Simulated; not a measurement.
# Band gap of WO3 (P6/mmm) from density functionals to GW, part 2 of 2

Aim: the gap of WO3 (P6/mmm) at several levels of theory on one structure, with the time that each takes.

Density functionals, hybrids and G0W0, plane waves, PAW. Known limits of the many-body steps: finite bands, screening cutoff and k mesh; no spin-orbit coupling in G0W0.

So far. Step 4 (HSE06 on the 3×3×4 mesh): Over mesh and listed points the gap is 1.654 eV, from k = (0.000, 0.000, 0.500) to k = Γ. The least direct gap found is 2.569 eV, at k = Γ. HSE06 against LDA: 1.654 − 0.515 = +1.139 eV. The runs also differ in mesh (6×6×6 and 3×3×4), so how much of this comes from the functional alone is not known. Step 5 (HSE06+SOC on the 3×3×4 mesh): Over mesh and listed points the gap is 1.610 eV, from k = (0.000, 0.000, 0.500) to k = Γ. The least direct gap found is 2.495 eV, at k = Γ.

### Step 6. G0W0@LDA, 6×6×6 mesh, 1242 empty bands, screening to 210 eV, hard PAW files

G0W0 replaces the xc potential by a self-energy built once from the orbitals of the start. Levels are corrected in the window of bands that the input names, at points of the mesh.

This step: G0W0 on LDA, plane waves, PAW.

The input, input.yaml:

```yaml
crystal:
  lattice:
    - [7.298, 0.0, 0.0]
    - [-3.649, 6.3202533968, 0.0]
    - [0.0, 0.0, 3.899]
  atoms:
    - { symbol: W, position: [0.5, 0.0, 0.0] }
    - { symbol: W, position: [0.5, 0.5, 0.0] }
    - { symbol: W, position: [0.0, 0.5, 0.0] }
    - { symbol: O, position: [0.5, 0.0, 0.5] }
    - { symbol: O, position: [0.5, 0.5, 0.5] }
    - { symbol: O, position: [0.0, 0.5, 0.5] }
    - { symbol: O, position: [0.212, 0.424, 0.0] }
    - { symbol: O, position: [0.788, 0.212, 0.0] }
    - { symbol: O, position: [0.576, 0.788, 0.0] }
    - { symbol: O, position: [0.788, 0.576, 0.0] }
    - { symbol: O, position: [0.212, 0.788, 0.0] }
    - { symbol: O, position: [0.424, 0.212, 0.0] }
kpoints:
  mp_grid: { grid: [6, 6, 6] }
hamiltonian:
  xc: lda
  pseudopotentials: { kind: paw, source: dft }
scf:
  occupations: { method: fixed }
gw:
  n_empty_bands: 1242
  ecut_chi: 210.0
  qp_bands: [v4, c4]
  qp_kpoints: band_edges
  screening: { model: contour_deformation }
```

The run is started by

```sh
> dft run input.yaml --threads 16 --pin off --max-ram 82944MiB --backend cuda --events-out ev --progress --plain --runs-dir out --devices 1 --max-vram 78GiB
```

Numbers of over 12 decimals in the logs are rounded to 6 here.

Output:

```text
GPUs: using 1 of 1 available (devices: 1).
[...]
Crystal: 12 atoms, lattice volume = 179.842 Å³
Basis set: ecut = 930 eV, 11599 PW (Γ)
Bands: 83, of which v1, the nominal top of the filled ones, is band 69 counted from 1 (68 counted from 0)
Symmetry: 24 space group operations
[...]
k-points: 28 of 216
[...]
19    71      8.9730   -17.1321    -4.7787   -22.5542  0.7165     9.6303     9.6165  root
    19    72      9.7689   -17.3128    -5.0838   -22.9836  0.6804    10.3682    10.3559  root
[...]
27    70      8.4361   -16.4589    -4.5562   -21.6361  0.7310     9.0676     9.0571  root
    27    71      9.9355   -16.9328    -5.2996   -22.8207  0.6802    10.5373    10.5237  root
    27    72      9.9355   -16.9328    -5.2996   -22.8207  0.6802    10.5373    10.5237  root
    27    73      9.9634   -16.9459    -5.4590   -23.0383  0.6877    10.6148    10.5969  root
[key lines of the parts left out:]
SCF converged after 10 iterations
```

Wall time 15 min (1 × NVIDIA GB200 (shared by 2 runs) with 16 threads of Arm Neoverse V2, shared host); peak memory 17 GiB; 32 min of CPU time.

This step gave:

```yaml
bands_summed: 1311
rpa_eps_infinity_on_this_mesh_eigenvalues: 7.298, 7.298, 10.91
plane_waves_in_the_screening_matrix: 1275
g0w0_gap_over_the_corrected_points: 1.374 eV
k_of_the_valence_top: 0, 0, -0.5
k_of_the_conduction_bottom: 0, 0, 0
starting_gap_on_the_mesh: 0.5204 eV
z_at_the_valence_top: 0.6724
z_at_the_conduction_bottom: 0.7590
least_direct_g0w0_gap_over_the_corrected_points: 2.262 eV
```

Over 21 of 28 irreducible mesh points the G0W0 gap is 1.374 eV, from k = (0.000, 0.000, -0.500) to k = Γ. The LDA gap of this run on the mesh is 0.520 eV. The two states that bound the G0W0 gap lie that far apart at the start, so the correction of the gap is 1.374 − 0.520 = +0.854 eV. The program's warnings for this run: metallic iterate.

### Step 7. Gap and time by level

Each gap is the least one over the points named; times are wall times on shared hosts, not benchmarks. A G0W0 time includes the run's own self-consistent start. Runs with listed points see these and the mesh alone, so an edge that moves elsewhere is missed. Rows marked * are further runs, not shown as steps, whose inputs differ from the G0W0 step on the same start in the columns given; solver thresholds can differ too. Symmetry makes (0.000, 0.000, 0.500) and (0.000, 0.000, -0.500) one point.

```csv
level,mesh,"files, cutoff","bands summed, screening",points,gap (eV),valence top,conduction bottom,least direct gap (eV),time
LDA,6×6×6,"soft_2 PAW, 420 eV",-,mesh and path,0.515,"(0.000, 0.000, 0.500)",Γ,1.402,1.6 s
LDA+SOC,6×6×6,"soft_2 PAW, 420 eV",-,mesh and listed points,0.467,"(0.000, 0.000, 0.500)",Γ,1.332,2.1 s
HSE06,3×3×4,"soft_2 PAW, 420 eV",-,mesh and listed points,1.654,"(0.000, 0.000, 0.500)",Γ,2.569,7.8 s
HSE06+SOC,3×3×4,"soft_2 PAW, 420 eV",-,mesh and listed points,1.610,"(0.000, 0.000, 0.500)",Γ,2.495,21 s
G0W0@LDA*,6×6×6,"hard PAW, 930 eV","674, 130 eV",21 of 28 irreducible mesh points,1.317,"(0.000, 0.000, -0.500)",Γ,2.222,4 min
G0W0@LDA,6×6×6,"hard PAW, 930 eV","1311, 210 eV",21 of 28 irreducible mesh points,1.374,"(0.000, 0.000, -0.500)",Γ,2.262,15 min
```

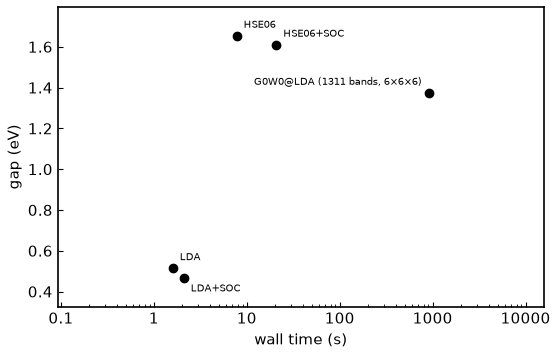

Gap against wall time for the runs shown as steps.

### Step 8. Results

* LDA, over mesh and path: 0.515 eV
* LDA+SOC, over mesh and listed points: 0.467 eV
* HSE06, over mesh and listed points: 1.654 eV
* HSE06+SOC, over mesh and listed points: 1.610 eV
* G0W0@LDA (1311 bands, 6×6×6), over 21 of 28 irreducible mesh points: 1.374 eV
* known limits: finite bands, screening cutoff and k mesh; no spin-orbit coupling in G0W0

The rows run from 0.467 eV (LDA+SOC) to 1.654 eV (HSE06). They differ in mesh, files, plane-wave cutoff, bands and screening cutoff of G0W0 and the points over which the gap was sought as well as in level, so only pairs that share these are like for like. LDA+SOC against LDA: 0.467 − 0.515 = −0.048 eV, with the same mesh, set of files (read in its fully relativistic form for the spin-orbit run) and cutoff, and both edges at the same k points. The spin-orbit run sees mesh and listed points alone, so its gap is an upper bound: the coupling can move an edge off these points, and the change over the zone, its sign included where it is small, is not known. HSE06+SOC against HSE06: 1.610 − 1.654 = −0.044 eV, with the same mesh, set of files (read in its fully relativistic form for the spin-orbit run) and cutoff, and both edges at the same k points. The spin-orbit run sees mesh and listed points alone, so its gap is an upper bound: the coupling can move an edge off these points, and the change over the zone, its sign included where it is small, is not known. G0W0@LDA (1311 bands, 6×6×6) moves the gap of its own start on the mesh by 1.374 − 0.520 = +0.854 eV, between the same two levels. Both edges that LDA shows over mesh and path lie at k points where levels were corrected. Levels at other points were not corrected, so a lower G0W0 gap elsewhere in the zone is not ruled out. What spin-orbit coupling does to the G0W0 levels was not computed, so no sum with the G0W0 gap is formed. For G0W0@LDA: from 674 bands and 130 eV to 1311 bands and 210 eV the gap moves by 1.374 − 1.317 = +0.057 eV; bands and screening cutoff rise together, so their parts are not told apart. Two runs can't test a law of convergence, so the limit is not known. For G0W0@LDA (1311 bands, 6×6×6): the program's warnings for this run: metallic iterate. For the further run with 674 bands on the 6×6×6 mesh, the program warns: metallic iterate. The G0W0 runs are scalar-relativistic. No pair of G0W0 runs that differ in the mesh alone is shown (6×6×6 is a supercell whose nearest images lie 23 Å apart), so the error from the mesh is not known here. G0W0 is shown with one set of atomic data (hard PAW), so the error from the files is not known here. Failed or unusable runs of this series, left out of the table: G0W0@HSE06 (6×6×6 mesh, hard PAW files, 930 eV, 1242 empty bands) reached its time limit after 15 min; G0W0@PBE0 (6×6×6 mesh, hard PAW files, 930 eV, 1242 empty bands) reached its time limit after 14 min.

[Paths, hosts, dates, memory and timing lines, banners, echoed tables and standing remarks are left out of the program output.]

[Logs are printed without paths, hosts, clocks, repeated set-up lines and the standing remarks that a program may print on its own settings, such as how far it seeks lower states.]

[Runs of the session that timed out or met a known fault of the program may be left out.]

[Cells called generated may have been cut or substituted from an entry of the Crystallography Open Database or the Materials Project.]

[Hosts, paths, dates, database ids (printed as entryN), source tags and the programs' standing remarks are cut or masked in the printed files.]

[Where an RPA ε∞ is given, it is that of the G0W0 mesh and is not shown converged in it. Names of k-points follow the symmetry that the program found, which can be lower than the space group named. Band edges on a path are those of the sampled points; other points can move an edge, and change direct to indirect where valleys lie close.]

[Hybrid gaps are those of their k-mesh and are not shown converged in it.]
